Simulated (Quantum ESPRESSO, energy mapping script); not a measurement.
**CrBr2: energy mapping under PBE+U (3.5 eV), QE, GBRV (strain in the xy plane +1 %)**

Wanted: the magnetic order of CrBr2, its couplings and an estimate of its ordering temperature, by PBE+U (3.5 eV), QE, GBRV.

Calculated with Quantum ESPRESSO 7.5; PBE with U = 3.5 eV on Cr d, ortho-atomic projectors; plane waves, U on orthogonalised atomic orbitals unless named otherwise, collinear spin, no spin–orbit coupling.

## 1. Set-up

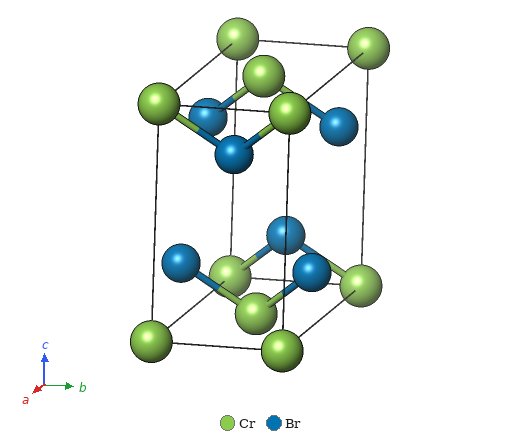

Start, viewed slightly off an axis; chromium green, bromine blue. This picture shows the conventional cell, with its axes. Bonds to atoms that aren't drawn are left out. Some periodic images of atoms are drawn too.

The cell comes from a database of computed structures, and need not be the one that the compound takes in experiment.

This cell differs from the given one by: strain in the xy plane +1 %. Atoms follow the cell and are not relaxed.

The U corrects the self-interaction that lets semilocal functionals spread d and f electrons too far. Its value here is typed, not computed. These runs use Quantum ESPRESSO.

## 2. Parallel start in cell A (6 atoms)

The parallel order is the zero of energy for this cell and mesh.

The potential files are GBRV's for PBE; pw.x takes the functional from them.

Contents of pw.in:

```
&control
  calculation = 'scf'
  prefix = 'pw'
  outdir = './tmp/'
  pseudo_dir = './pseudo/'
  verbosity = 'low'
/
&system
  ibrav = 0
  nat = 6
  ntyp = 2
  ecutwfc = 45
  ecutrho = 360
  nbnd = 44
  occupations = 'smearing'
  smearing = 'fd'
  degauss = 0.00367493
  nspin = 2
  starting_magnetization(1) = 0.2143
/
&electrons
  conv_thr = 1.5e-08
  electron_maxstep = 120
  mixing_beta = 0.3
  mixing_mode = 'plain'
/
ATOMIC_SPECIES
  Cr 51.9961 Cr.upf
  Br 79.9040 Br.upf
CELL_PARAMETERS angstrom
  3.78211569 -1.84936555 0.00000000
  0.73411547 0.00000000 -6.46594600
  3.78211569 5.54809665 0.00000000
ATOMIC_POSITIONS crystal
  Cr 0.00000000 0.00000000 0.00000000
  Cr 0.50000000 0.00000000 0.50000000
  Br 0.96866100 0.76677200 0.32288700
  Br 0.46866100 0.76677200 0.82288700
  Br 0.53133900 0.23322800 0.17711300
  Br 0.03133900 0.23322800 0.67711300
K_POINTS automatic
  5 4 3 0 0 0
HUBBARD {ortho-atomic}
U Cr-3d 3.5
```

On the command line:

```bash
> OMP_NUM_THREADS=1 mpirun -n 4 pw.x -nk 4 -in pw.in > pw.out
```

Log:

```text
Program PWSCF v.7.5 starts
[...]
unit-cell volume          =    1220.8048 (a.u.)^3
     number of atoms/cell      =            6
[...]
number of electrons       =        56.00
     number of Kohn-Sham states=           44
     kinetic-energy cutoff     =      45.0000  Ry
     charge density cutoff     =     360.0000  Ry
     scf convergence threshold =      1.5E-08
[...]
Exchange-correlation=  SLA  PW   PBX  PBC
[...]
Hubbard projectors: ortho-atomic
     Hubbard parameters of DFT+U (Dudarev formulation) in eV:
[...]
atomic species   magnetization
[...]
2 Sym. Ops., with inversion, found
[...]
number of k points=    31  Fermi-Dirac smearing, width (Ry)=  0.0037
[...]
Number of occupied Hubbard levels =    6.8000
     Atomic wfc used for Hubbard projectors are orthogonalized
[...]
iteration #  1     ecut=    45.00 Ry     beta= 0.30
[...]
Number of occupied Hubbard levels =    8.8630
[...]
total energy              =    -538.44418198 Ry
     estimated scf accuracy    <       0.32637590 Ry
     total magnetization       =     8.00 Bohr mag/cell
     absolute magnetization    =     8.54 Bohr mag/cell
     iteration #  2     ecut=    45.00 Ry     beta= 0.30
[...]
total energy              =    -538.50323834 Ry
     estimated scf accuracy    <       0.07591840 Ry
     total magnetization       =     8.00 Bohr mag/cell
     absolute magnetization    =     8.41 Bohr mag/cell
     iteration #  3     ecut=    45.00 Ry     beta= 0.30
[...]
total energy              =    -538.52390604 Ry
     estimated scf accuracy    <       0.02166247 Ry
     total magnetization       =     8.00 Bohr mag/cell
     absolute magnetization    =     8.51 Bohr mag/cell
     iteration #  4     ecut=    45.00 Ry     beta= 0.30
[...]
total energy              =    -538.53079487 Ry
     estimated scf accuracy    <       0.00649090 Ry
     total magnetization       =     8.00 Bohr mag/cell
     absolute magnetization    =     8.50 Bohr mag/cell
     iteration #  5     ecut=    45.00 Ry     beta= 0.30
[...]
total energy              =    -538.53132617 Ry
     estimated scf accuracy    <       0.00080742 Ry
     total magnetization       =     8.00 Bohr mag/cell
     absolute magnetization    =     8.54 Bohr mag/cell
     iteration #  6     ecut=    45.00 Ry     beta= 0.30
[...]
total energy              =    -538.53149296 Ry
     estimated scf accuracy    <       0.00007100 Ry
     total magnetization       =     8.00 Bohr mag/cell
     absolute magnetization    =     8.55 Bohr mag/cell
     iteration #  7     ecut=    45.00 Ry     beta= 0.30
[...]
total energy              =    -538.53151488 Ry
     estimated scf accuracy    <       0.00001365 Ry
     total magnetization       =     8.00 Bohr mag/cell
     absolute magnetization    =     8.55 Bohr mag/cell
     iteration #  8     ecut=    45.00 Ry     beta= 0.30
[...]
total energy              =    -538.53152115 Ry
     estimated scf accuracy    <       0.00000210 Ry
     total magnetization       =     8.00 Bohr mag/cell
     absolute magnetization    =     8.55 Bohr mag/cell
     iteration #  9     ecut=    45.00 Ry     beta= 0.30
[...]
total energy              =    -538.53152287 Ry
     estimated scf accuracy    <       0.00000113 Ry
     total magnetization       =     8.00 Bohr mag/cell
     absolute magnetization    =     8.55 Bohr mag/cell
     iteration # 10     ecut=    45.00 Ry     beta= 0.30
[...]
total energy              =    -538.53152360 Ry
     estimated scf accuracy    <       0.00000019 Ry
     total magnetization       =     8.00 Bohr mag/cell
     absolute magnetization    =     8.55 Bohr mag/cell
     iteration # 11     ecut=    45.00 Ry     beta= 0.30
[...]
total energy              =    -538.53152393 Ry
     estimated scf accuracy    <       0.00000006 Ry
     total magnetization       =     8.00 Bohr mag/cell
     absolute magnetization    =     8.55 Bohr mag/cell
     iteration # 12     ecut=    45.00 Ry     beta= 0.30
[...]
total energy              =    -538.53152407 Ry
     estimated scf accuracy    <       0.00000005 Ry
     total magnetization       =     8.00 Bohr mag/cell
     absolute magnetization    =     8.55 Bohr mag/cell
     iteration # 13     ecut=    45.00 Ry     beta= 0.30
[...]
Magnetic moment per site  (integrated on atomic sphere of radius R)
     atom   1 (R=0.251)  charge= 12.0898  magn=  3.6185
     atom   2 (R=0.251)  charge= 12.0898  magn=  3.6185
     atom   3 (R=0.251)  charge=  4.9043  magn= -0.0413
     atom   4 (R=0.251)  charge=  4.9043  magn= -0.0413
     atom   5 (R=0.251)  charge=  4.9043  magn= -0.0413
     atom   6 (R=0.251)  charge=  4.9043  magn= -0.0413
[...]
-0.003  0.025 -0.000  0.008  0.000
       0.000 -0.000  0.096 -0.000 -0.050
       0.002  0.008 -0.000  0.027  0.000
      -0.000  0.000 -0.050  0.000  0.047
     Number of occupied Hubbard levels =    8.8559
 ------ SPIN UP ------------
          k = 0.0000 0.0000 0.0000 (  6237 PWs)   bands (ev):
   -68.5138 -68.5134 -40.0076 -40.0010 -39.9997 -39.9979 -39.6471 -39.6471
   -11.2367 -10.6807 -10.6520 -10.5194  -1.2602  -1.1763   0.0184   0.1135
     0.2240   0.4896   0.8556   0.9795   1.1576   1.4235   1.5103   1.5229
     1.5327   1.8546   1.9291   2.1196   2.1670   2.2822   3.2558   3.2883
     5.7551   5.7640   6.9028   8.2363   8.4408   8.6837  10.6323  10.8452
    11.4117  12.8067  13.0940  13.1538
          k = 0.0928 0.1897 0.0105 (  6239 PWs)   bands (ev):
   -68.5137 -68.5135 -40.0052 -40.0006 -40.0003 -40.0000 -39.6471 -39.6471
   -11.1128 -10.8400 -10.6146 -10.5440  -0.9071  -0.7331  -0.1911   0.1625
     0.2023   0.4038   0.5207   0.6236   0.9140   1.1113   1.4360   1.6852
     1.6985   1.8738   1.9349   2.1476   2.2537   2.5272   3.0714   3.1750
     5.5415   5.6326   7.9118   8.8486   8.8740   8.9082  10.7226  11.1277
    11.4429  11.7924  12.5705  12.7460
          k = 0.0000 0.0000-0.1628 (  6241 PWs)   bands (ev):
[...]
11.8756  12.0306  12.3931  12.9852
          k = 0.0928 0.1897-0.1522 (  6230 PWs)   bands (ev):
[...]
11.5895  11.7192  12.3786  12.4108
          k =-0.0928-0.1897-0.1733 (  6239 PWs)   bands (ev):
[...]
11.5022  11.9734  12.4775  12.5586
          k = 0.0000 0.0000 0.3256 (  6210 PWs)   bands (ev):
[...]
11.5612  12.0052  12.7523  12.8310
          k = 0.0928 0.1897 0.3361 (  6237 PWs)   bands (ev):
[...]
11.5717  11.9358  12.2042  12.4938
          k = 0.1670-0.1138 0.0190 (  6232 PWs)   bands (ev):
[...]
11.5919  12.0859  12.7104  12.7290
          k = 0.2597 0.0759 0.0295 (  6217 PWs)   bands (ev):
[...]
11.1895  11.6002  11.8968  12.3718
          k = 0.0742-0.3035 0.0084 (  6231 PWs)   bands (ev):
[...]
11.6359  11.9817  12.2071  12.4691
          k = 0.1670-0.1138-0.1438 (  6223 PWs)   bands (ev):
[...]
k = 0.2597 0.0759-0.1333 (  6222 PWs)   bands (ev):
[...]
k = 0.0742-0.3035-0.1544 (  6228 PWs)   bands (ev):
[...]
k = 0.1670-0.1138 0.3445 (  6242 PWs)   bands (ev):
[...]
[... cut ...]
[...]
k = 0.0928 0.1897-0.1522 (  6230 PWs)   bands (ev):
[...]
k =-0.0928-0.1897-0.1733 (  6239 PWs)   bands (ev):
[...]
k = 0.0000 0.0000 0.3256 (  6210 PWs)   bands (ev):
[...]
k = 0.0928 0.1897 0.3361 (  6237 PWs)   bands (ev):
[...]
k = 0.1670-0.1138 0.0190 (  6232 PWs)   bands (ev):
[...]
k = 0.2597 0.0759 0.0295 (  6217 PWs)   bands (ev):
[...]
k = 0.0742-0.3035 0.0084 (  6231 PWs)   bands (ev):
[...]
k = 0.1670-0.1138-0.1438 (  6223 PWs)   bands (ev):
[...]
k = 0.2597 0.0759-0.1333 (  6222 PWs)   bands (ev):
[...]
k = 0.0742-0.3035-0.1544 (  6228 PWs)   bands (ev):
[...]
k = 0.1670-0.1138 0.3445 (  6242 PWs)   bands (ev):
[...]
k = 0.2597 0.0759 0.3550 (  6244 PWs)   bands (ev):
[...]
k = 0.0742-0.3035 0.3340 (  6225 PWs)   bands (ev):
[...]
k = 0.1670-0.1138 0.1817 (  6246 PWs)   bands (ev):
[...]
k = 0.2597 0.0759 0.1923 (  6241 PWs)   bands (ev):
[...]
k = 0.0742-0.3035 0.1712 (  6226 PWs)   bands (ev):
[...]
k = 0.3339-0.2276 0.0379 (  6224 PWs)   bands (ev):
[...]
k = 0.3339-0.2276-0.1249 (  6221 PWs)   bands (ev):
[...]
k = 0.4267-0.0379-0.1143 (  6202 PWs)   bands (ev):
[...]
k = 0.2412-0.4174-0.1354 (  6211 PWs)   bands (ev):
[...]
k = 0.4267-0.0379 0.3740 (  6225 PWs)   bands (ev):
[...]
12.4106  12.4964  12.8124  13.2108
          k = 0.2412-0.4174 0.3529 (  6208 PWs)   bands (ev):
[...]
12.5144  12.7113  12.7292  13.1773
          k = 0.3339-0.2276 0.2007 (  6218 PWs)   bands (ev):
[...]
11.8024  12.8017  13.0194  13.0516
          k = 0.4267-0.0379 0.2112 (  6212 PWs)   bands (ev):
[...]
12.1131  12.3305  12.7935  13.0746
          k = 0.2412-0.4174 0.1902 (  6201 PWs)   bands (ev):
   -64.5323 -64.5321 -36.3438 -36.3355 -36.3323 -36.3304 -35.1902 -35.1887
   -10.8486 -10.7767 -10.7076 -10.5934  -0.4450  -0.3345   0.1373   0.1907
     0.6772   1.1343   1.1897   1.2527   1.5260   1.5431   1.5586   1.9249
     7.5508   7.7604   7.8652   7.9627   8.3391   8.4567   8.7045   8.7635
     8.7775   9.0674   9.5896   9.8210   9.8334  10.5036  11.8212  12.0676
    12.1305  12.6532  12.8068  12.9982
     the Fermi energy is     4.2960 ev
!    total energy              =    -538.53152420 Ry
     estimated scf accuracy    <          7.0E-09 Ry
     smearing contrib. (-TS)   =      -0.00000000 Ry
     internal energy E=F+TS    =    -538.53152420 Ry
     The total energy is F=E-TS. E is the sum of the following terms:
     one-electron contribution =    -348.46061620 Ry
     hartree contribution      =     188.72814673 Ry
     xc contribution           =    -149.87005786 Ry
     ewald contribution        =    -229.04568349 Ry
     Hubbard energy            =       0.11668663 Ry
     total magnetization       =     8.00 Bohr mag/cell
     absolute magnetization    =     8.55 Bohr mag/cell
     convergence has been achieved in  13 iterations
=------------------------------------------------------------------------------=
   JOB DONE.
=------------------------------------------------------------------------------=
```

The job ended after 2.4 min (4 MPI ranks of Arm Neoverse V1, shared host; peak memory 1.3 GiB).

Spin moment in the sphere by atom:

```csv
atom,spin moment in the sphere (μB)
Cr1,3.62
Cr2,3.62
Br3,-0.04
Br4,-0.04
Br5,-0.04
Br6,-0.04
```

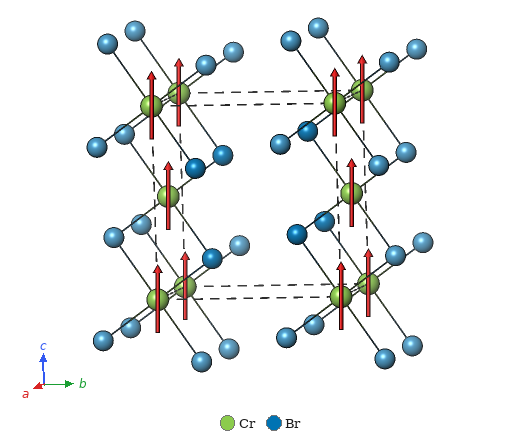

Spin moment in the sphere as arrows, the longest 3.62 μB. Up and down stand for the sign. Arrows give size and sign along the axis of quantisation, drawn up and down the page. Some periodic images of atoms are drawn too.

The run ends ferromagnetic.

## 3. Run 2 (compensated +−; cell A, 6 atoms)

This order reverses 2 of the 2 neighbours at 3.70 Å, 2 of the 4 neighbours at 4.21 Å and 0 of the 2 neighbours at 6.51 Å, counted for an average magnetic atom.

pw.in: that of step 2 with these lines changed.

```diff
@@ -10,6 +10,6 @@
   nat = 6
-  ntyp = 2
+  ntyp = 3
   ecutwfc = 45
   ecutrho = 360
-  nbnd = 44
+  nbnd = 40
   occupations = 'smearing'
@@ -19,2 +19,3 @@
   starting_magnetization(1) = 0.2143
+  starting_magnetization(2) = -0.2143
 /
@@ -27,3 +28,4 @@
 ATOMIC_SPECIES
-  Cr 51.9961 Cr.upf
+  Cr1 51.9961 Cr.upf
+  Cr2 51.9961 Cr.upf
   Br 79.9040 Br.upf
@@ -34,4 +36,4 @@
 ATOMIC_POSITIONS crystal
-  Cr 0.00000000 0.00000000 0.00000000
-  Cr 0.50000000 0.00000000 0.50000000
+  Cr1 0.00000000 0.00000000 0.00000000
+  Cr2 0.50000000 0.00000000 0.50000000
   Br 0.96866100 0.76677200 0.32288700
@@ -43,2 +45,3 @@
 HUBBARD {ortho-atomic}
-U Cr-3d 3.5
+U Cr1-3d 3.5
+U Cr2-3d 3.5
```

Log:

```text
[banner, memory and clock lines left out]
Program PWSCF v.7.5 starts
[...]
unit-cell volume          =    1220.8048 (a.u.)^3
     number of atoms/cell      =            6
[...]
number of electrons       =        56.00
     number of Kohn-Sham states=           40
     kinetic-energy cutoff     =      45.0000  Ry
     charge density cutoff     =     360.0000  Ry
     scf convergence threshold =      1.5E-08
[...]
Exchange-correlation=  SLA  PW   PBX  PBC
[...]
Hubbard projectors: ortho-atomic
     Hubbard parameters of DFT+U (Dudarev formulation) in eV:
[...]
atomic species   magnetization
[...]
2 Sym. Ops., with inversion, found
[...]
number of k points=    31  Fermi-Dirac smearing, width (Ry)=  0.0037
[...]
Number of occupied Hubbard levels =    6.8000
     Atomic wfc used for Hubbard projectors are orthogonalized
[...]
iteration #  1     ecut=    45.00 Ry     beta= 0.30
[...]
Number of occupied Hubbard levels =    8.8796
[...]
total energy              =    -538.44731575 Ry
     estimated scf accuracy    <       0.32128266 Ry
     total magnetization       =    -0.00 Bohr mag/cell
     absolute magnetization    =     8.42 Bohr mag/cell
     iteration #  2     ecut=    45.00 Ry     beta= 0.30
[...]
total energy              =    -538.50233241 Ry
     estimated scf accuracy    <       0.07761003 Ry
     total magnetization       =    -0.00 Bohr mag/cell
     absolute magnetization    =     8.32 Bohr mag/cell
     iteration #  3     ecut=    45.00 Ry     beta= 0.30
[...]
total energy              =    -538.52244911 Ry
     estimated scf accuracy    <       0.02170692 Ry
     total magnetization       =     0.00 Bohr mag/cell
     absolute magnetization    =     8.44 Bohr mag/cell
[...]
total energy              =    -538.53164260 Ry
[...]
iteration # 13     ecut=    45.00 Ry     beta= 0.30
[...]
total energy              =    -538.53164269 Ry
     estimated scf accuracy    <       0.00000003 Ry
     total magnetization       =     0.00 Bohr mag/cell
     absolute magnetization    =     8.48 Bohr mag/cell
     iteration # 14     ecut=    45.00 Ry     beta= 0.30
[...]
Magnetic moment per site  (integrated on atomic sphere of radius R)
     atom   1 (R=0.251)  charge= 12.0889  magn=  3.6060
     atom   2 (R=0.251)  charge= 12.0889  magn= -3.6060
[...]
-11.2316 -10.6999 -10.6707 -10.5336  -1.0090  -0.8839   0.0593   0.3547
     0.5199   0.7324   0.9608   1.3938   1.5583   1.5636   1.7383   2.1134
[...]
k = 0.0928 0.1897 0.0105 (  6239 PWs)   bands (ev):
[...]
k = 0.0000 0.0000-0.1628 (  6241 PWs)   bands (ev):
[...]
k = 0.0928 0.1897-0.1522 (  6230 PWs)   bands (ev):
[...]
k =-0.0928-0.1897-0.1733 (  6239 PWs)   bands (ev):
[...]
k = 0.0000 0.0000 0.3256 (  6210 PWs)   bands (ev):
[...]
k = 0.1670-0.1138 0.0190 (  6232 PWs)   bands (ev):
[...]
k = 0.0742-0.3035 0.0084 (  6231 PWs)   bands (ev):
[...]
k = 0.1670-0.1138-0.1438 (  6223 PWs)   bands (ev):
[...]
k = 0.2597 0.0759-0.1333 (  6222 PWs)   bands (ev):
[...]
k = 0.0742-0.3035-0.1544 (  6228 PWs)   bands (ev):
[...]
[... cut ...]
[...]
------ SPIN DOWN ----------
[...]
k = 0.0000 0.0000-0.1628 (  6241 PWs)   bands (ev):
[...]
k = 0.0928 0.1897-0.1522 (  6230 PWs)   bands (ev):
[...]
k =-0.0928-0.1897-0.1733 (  6239 PWs)   bands (ev):
[...]
k = 0.1670-0.1138 0.0190 (  6232 PWs)   bands (ev):
[...]
k = 0.1670-0.1138-0.1438 (  6223 PWs)   bands (ev):
[...]
k = 0.2597 0.0759-0.1333 (  6222 PWs)   bands (ev):
[...]
k = 0.0742-0.3035-0.1544 (  6228 PWs)   bands (ev):
[...]
k = 0.2597 0.0759 0.3550 (  6244 PWs)   bands (ev):
[...]
k = 0.2597 0.0759 0.1923 (  6241 PWs)   bands (ev):
[...]
k = 0.3339-0.2276-0.1249 (  6221 PWs)   bands (ev):
[...]
k = 0.4267-0.0379-0.1143 (  6202 PWs)   bands (ev):
[...]
k = 0.2412-0.4174-0.1354 (  6211 PWs)   bands (ev):
[...]
k = 0.4267-0.0379 0.2112 (  6212 PWs)   bands (ev):
[...]
k = 0.2412-0.4174 0.1902 (  6201 PWs)   bands (ev):
[...]
1.9460   2.0506   2.2698   2.9661   5.5072   7.8147   7.8731   8.2188
     8.5167   8.7771   9.0377   9.1832   9.6921  10.1603  11.6400  11.7428
     the Fermi energy is     4.1492 ev
!    total energy              =    -538.53164277 Ry
     estimated scf accuracy    <          3.0E-09 Ry
     smearing contrib. (-TS)   =      -0.00000000 Ry
     internal energy E=F+TS    =    -538.53164277 Ry
     The total energy is F=E-TS. E is the sum of the following terms:
     one-electron contribution =    -348.44915081 Ry
     hartree contribution      =     188.71098957 Ry
     xc contribution           =    -149.86566021 Ry
     ewald contribution        =    -229.04568349 Ry
     Hubbard energy            =       0.11786217 Ry
     total magnetization       =     0.00 Bohr mag/cell
     absolute magnetization    =     8.48 Bohr mag/cell
     convergence has been achieved in  14 iterations
```

Run time: 2.3 min. Hardware: 4 MPI ranks; peak memory 1.3 GiB.

Spin moment in the sphere by atom:

```csv
atom,spin moment in the sphere (μB)
Cr1,3.61
Cr2,-3.61
Br3,-0.01
Br4,0.01
Br5,0.01
Br6,-0.01
```

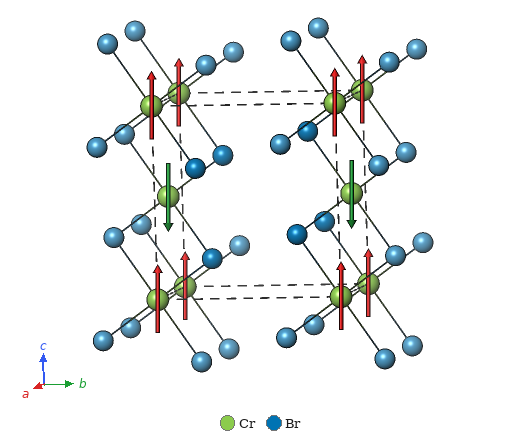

Spin moment in the sphere as arrows, the longest 3.61 μB. Up and down stand for the sign. Arrows give size and sign along the axis of quantisation, drawn up and down the page. The two directions have two colours. Some periodic images of atoms are drawn too.

The run ends antiferromagnetic, 0.81 meV a magnetic atom below the parallel order of its cell, a difference that unlike orbital or electronic states can set, not exchange alone.

## 4. Parallel start in cell B (6 atoms)

The parallel order again, as the reference for this cell.

This run holds the same structure in another cell (a 4.210 → 3.699 Å, b 6.507 → 7.384 Å, c 6.715 → 7.564 Å, α 86.4 → 114.4°, β 81.8 → 90.0°, γ 84.2 → 104.5°).

Contents of pw.in:

```
&control
  calculation = 'scf'
  prefix = 'pw'
  outdir = './tmp/'
  pseudo_dir = './pseudo/'
  verbosity = 'low'
/
&system
  ibrav = 0
  nat = 6
  ntyp = 2
  ecutwfc = 45
  ecutrho = 360
  nbnd = 44
  occupations = 'smearing'
  smearing = 'fd'
  degauss = 0.00367493
  nspin = 2
  starting_magnetization(1) = 0.2143
/
&electrons
  conv_thr = 1.5e-08
  electron_maxstep = 120
  mixing_beta = 0.3
  mixing_mode = 'plain'
/
ATOMIC_SPECIES
  Cr 51.9961 Cr.upf
  Br 79.9040 Br.upf
CELL_PARAMETERS angstrom
  0.00000000 -3.69873110 0.00000000
  -3.04800022 1.84936555 -6.46594600
  7.56423138 0.00000000 0.00000000
ATOMIC_POSITIONS crystal
  Cr 0.00000000 0.00000000 0.00000000
  Cr 0.50000000 0.00000000 0.50000000
  Br 0.88338600 0.76677200 0.52916000
  Br 0.38338600 0.76677200 0.02916000
  Br 0.61661400 0.23322800 0.97084000
  Br 0.11661400 0.23322800 0.47084000
K_POINTS automatic
  6 6 3 0 0 0
HUBBARD {ortho-atomic}
U Cr-3d 3.5
```

Log:

```text
[banner, memory and clock lines left out]
Program PWSCF v.7.5 starts
[...]
unit-cell volume          =    1220.8048 (a.u.)^3
     number of atoms/cell      =            6
[...]
number of electrons       =        56.00
     number of Kohn-Sham states=           44
     kinetic-energy cutoff     =      45.0000  Ry
     charge density cutoff     =     360.0000  Ry
[...]
The total energy is F=E-TS. E is the sum of the following terms:
     one-electron contribution =    -348.46056359 Ry
     hartree contribution      =     188.72819210 Ry
     xc contribution           =    -149.87012511 Ry
     ewald contribution        =    -229.04568349 Ry
     Hubbard energy            =       0.11667685 Ry
     total magnetization       =     8.00 Bohr mag/cell
     absolute magnetization    =     8.55 Bohr mag/cell
     convergence has been achieved in  13 iterations
[key lines of the parts left out:]
!    total energy              =    -538.53150325 Ry
the Fermi energy is     4.3180 ev
```

The job ended after 2.3 min (4 MPI ranks; peak memory 1.3 GiB).

The run ends ferromagnetic. For each magnetic atom its energy differs from the parallel run of the first cell by 0.14 meV, an error that one common reference would have brought in.

(Continued in part 2 of 2.)

[Logs and program files are shortened in this print: banners, set-up blocks, solver, clock and traceback lines can be left out without a mark of their own.]

[Logs are printed without paths, hosts, clocks, repeated set-up lines and the standing remarks that a program may print on its own settings, such as how far it seeks lower states.]

[Hosts, paths, dates, database ids (printed as entryN), source tags and the programs' standing remarks are cut or masked in the printed files.]

[Where a cell is said to come from a database of computed structures, the database is the Materials Project.]
